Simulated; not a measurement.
## Energy of Ru along a shift of atoms along one path

System: Ru (P6₃/mmc, 2 atoms in the cell).
Method: DFT LDA, scalar-relativistic, plane waves, PAW, PAW set soft_1, no spin polarisation.

The 5 runs differ only in the geometry, by a shift of atoms along one path in a fixed cell. The shift s is measured from run 3: Ru2 moves along the Cartesian direction (0.00, 1.00, 0.00), and Ru1 with it in fixed proportion. The structure derives from an entry of the Crystallography Open Database.

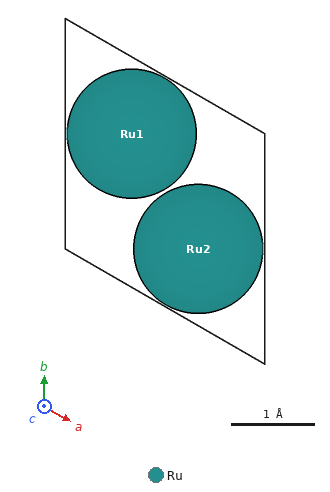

Figure 1. The structure of run 3 (spheres-only view of the cell of the calculation, along the c axis; atoms are numbered from 1 in the order of the input).

## Input of run 3
```yaml
crystal:
  lattice:
    - [2.7810211546, 0.0, 0.0]
    - [-1.3905105773, 2.4084349683, 0.0]
    - [0.0, 0.0, 4.2267610266]
  atoms:
    - { symbol: Ru, position: [0.3333333333, 0.6666666667, 0.25] }
    - { symbol: Ru, position: [0.6666666667, 0.3333333333, 0.75] }
basis:
  ecutwfc: 420
kpoints:
  mp_grid: { grid: [21, 21, 10] }
hamiltonian:
  xc: lda
  pseudopotentials: { kind: paw, paw: { folder: soft_1 } }
scf:
  occupations: { method: gaussian, width: 0.15 }
output:
  forces: true
  stress: true
  eigenvalues: true
```

Command:
```bash
dft run input.yaml --threads 1 --pin off --max-ram 2048MiB --backend cpu --events-out ev --progress --plain --runs-dir out
```

Lattice vectors (Å) and fractional positions of run 3:
```
   2.781021    0.000000    0.000000
  -1.390511    2.408435    0.000000
   0.000000    0.000000    4.226761
Ru  0.333333  0.666667  0.250000
Ru  0.666667  0.333333  0.750000
```

Run 4 differs from it as follows:
```diff
-    - { symbol: Ru, position: [0.3333333333, 0.6666666667, 0.25] }
-    - { symbol: Ru, position: [0.6666666667, 0.3333333333, 0.75] }
+    - { symbol: Ru, position: [0.3182197843, 0.6364395686, 0.25] }
+    - { symbol: Ru, position: [0.6817802157, 0.3635604314, 0.75] }
```

## Results, with one run withheld

| run | shift s of Ru2 (Å) | free energy per atom, from the lowest run given (meV) | pressure (GPa) | force along the path (eV/Å) |
| --- | --- | --- | --- | --- |
| 1 | −0.1456 | 126.16 | −18.59 | 3.226 |
| 2 | −0.0728 | 33.25 | −21.77 | 1.803 |
| 3 | 0.0000 | 0.00 | −22.80 | 0.000 |
| 4 | 0.0728 | ? | ? | ? |
| 5 | 0.1456 | 148.19 | −19.19 | −4.094 |

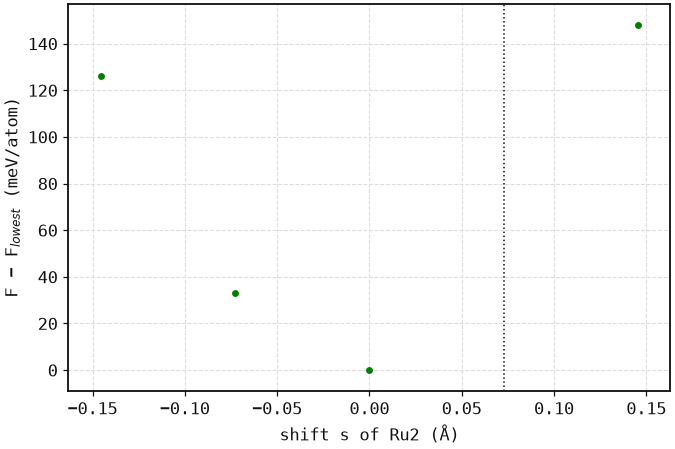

Figure 2. Free energy per atom of the runs given; the dotted line marks run 4.

Fit the runs given and predict run 4.

A quadratic polynomial in the coordinate, fitted to the 4 runs given, misses them by at most 2.60 meV per atom. With x = s + 0.0182, it reads F = 2.7701 − 161.55 x + 6394.1 x² (meV per atom). At run 4 it gives 41.02 meV per atom, and the run itself gives 35.97. The slope of the fit gives a force −dF/ds of −2.004 eV/Å along the path (summed over the atoms that move), and the printed forces give −2.025 eV/Å. The fit has its minimum at s = −0.0056 Å. So low a polynomial doesn't follow these energies more closely.

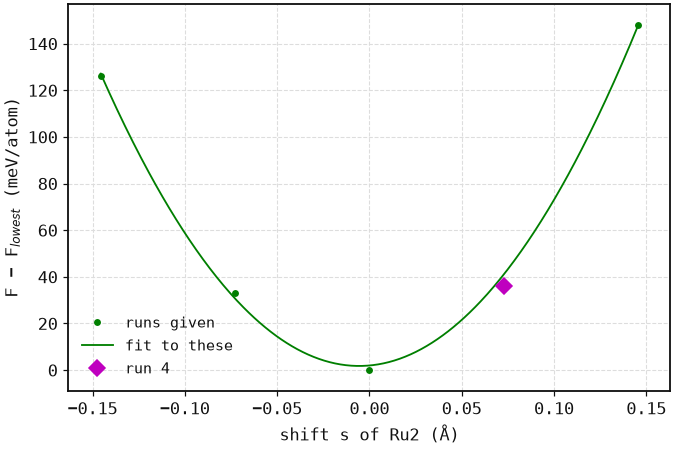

Figure 3. The fit and the withheld run.

## Output, shortened to warnings, some set-up lines, iterations and results (run 4)
```
Warning: [file] the record states the generating functional pbe (its physics header spells it `PBE`), which answers neither for hamiltonian.xc's functional nor for the lda family's — results may be inconsistent (PPs are generated against a specific XC)
Basis set: ecut = 420 eV, 567 PW (Γ)
Symmetry: 8 space group operations
k-points: 726 of 4410
Initial density: superposition of atomic densities (chi_scale 0.1, normalization cell)
[...]
SCF iter   1: F=—  HF=-11517.979985 eV  |F-HF|=—  |Δ(HF+E_count)|=         —  Δρ=1.30e-1  dr2=4.66e0  ethr=3.10e-3  ⟨swp⟩=4.7  Hψ=55844  notcnv=0
SCF iter   2: F=—  HF=-11516.835541 eV  |F-HF|=—  |Δ(HF+E_count)|=    1.14e0  Δρ=6.86e-2  dr2=1.30e0  ethr=3.10e-3  ⟨swp⟩=2.2  Hψ=28747  notcnv=0  defer=105
SCF iter   3: F=—  HF=-11516.400747 eV  |F-HF|=—  |Δ(HF+E_count)|=   4.35e-1  Δρ=3.77e-3  dr2=1.84e-3  ethr=3.10e-3  ⟨swp⟩=2.0  Hψ=22886  notcnv=0  defer=105
SCF iter   4: F=—  HF=-11516.401785 eV  |F-HF|=—  |Δ(HF+E_count)|=   1.04e-3  Δρ=4.50e-4  dr2=2.08e-5  ethr=5.75e-6  ⟨swp⟩=2.4  Hψ=32316  notcnv=0  defer=81
SCF iter   5: F=—  HF=-11516.401799 eV  |F-HF|=—  |Δ(HF+E_count)|=   1.41e-5  Δρ=2.01e-4  dr2=7.58e-6  ethr=6.51e-8  ⟨swp⟩=2.0  Hψ=26152  notcnv=0  defer=81
SCF iter   6: F=—  HF=-11516.401796 eV  |F-HF|=—  |Δ(HF+E_count)|=   2.77e-6  Δρ=3.46e-5  dr2=1.73e-7  ethr=2.37e-8  ⟨swp⟩=2.2  Hψ=22738  notcnv=0  defer=81
SCF iter   7: F=-11516.401796 eV  HF=-11516.401796 eV  |F-HF|=2.11e-9  |Δ(HF+E_count)|=   7.14e-8  Δρ=4.88e-6  dr2=3.78e-9  ethr=3.13e-10  ⟨swp⟩=5.5  Hψ=61270  notcnv=0
SCF 1 converged in 7 iterations: F = -11516.401796 eV  dr2 = 3.78e-9
SCF converged after 7 iterations
Free energy (F): -11516.401796 eV
Harris-Foulkes:  -11516.401796 eV  (|F-HF|=2.11e-9)
Internal energy: -11516.380805 eV  (E = F + TS)
E sigma→0 (E₀):  -11516.391301 eV
Entropy (-TS):   -0.020991 eV (-10.496 meV/atom)
Fermi energy:    21.866362 eV
--- Per-component energies (eV) ---
  E_band       = -154.611352
  E_kinetic    = 917.142867
  E_local      = -2643.289561  (includes V_loc(G=0)·N_el)
  E_nonlocal   = 835.881792
  E_hartree    = 870.516192
  E_xc         = -337.229358
  E_vxc        = -427.909298  (∫ρ·V_xc dr)
  E_paw        = -6763.328154  (= ΣΔE_a)
  E_vpaw       = -577.473766  (= ΣTr[D̂ρ^β])
  E_aug_tail   = 0.001154  (compensation charges beyond the density's cutoff)
  E_ewald      = -4397.219106
  E_core_change = 1.143369  (= ΣΔE_core)
  E_smearing   = -0.020991  (= −TS)
  E_closure    = -0.000000  (closes the sum)
  Σ components = -11516.401796   (vs F -11516.401796, Δ=0.00e0)
--- Forces (eV/Å), atoms counted from 1 ---
  atom   1  Ru     0.00000000     1.01254622     0.00000000
  atom   2  Ru     0.00000000    -1.01254622     0.00000000
  max |Σ_I F_I| component: 0.00e0 eV/Å
--- Stress (GPa, compression-positive) ---
      -24.956210       0.000000       0.000000
        0.000000     -28.372635       0.000000
        0.000000       0.000000     -12.215676
  P = ⅓ Tr σ = -21.8482 GPa (-218.482 kbar)
```

The program warns: the PAW datasets were made with another functional.

Cost: 5 timed runs behind this (LDA single point; inputs of 2 atoms) took 14 to 36 s of wall time each (median 36 s), on one thread of Arm Neoverse N1. The hosts were shared with other jobs. The program was a development build.
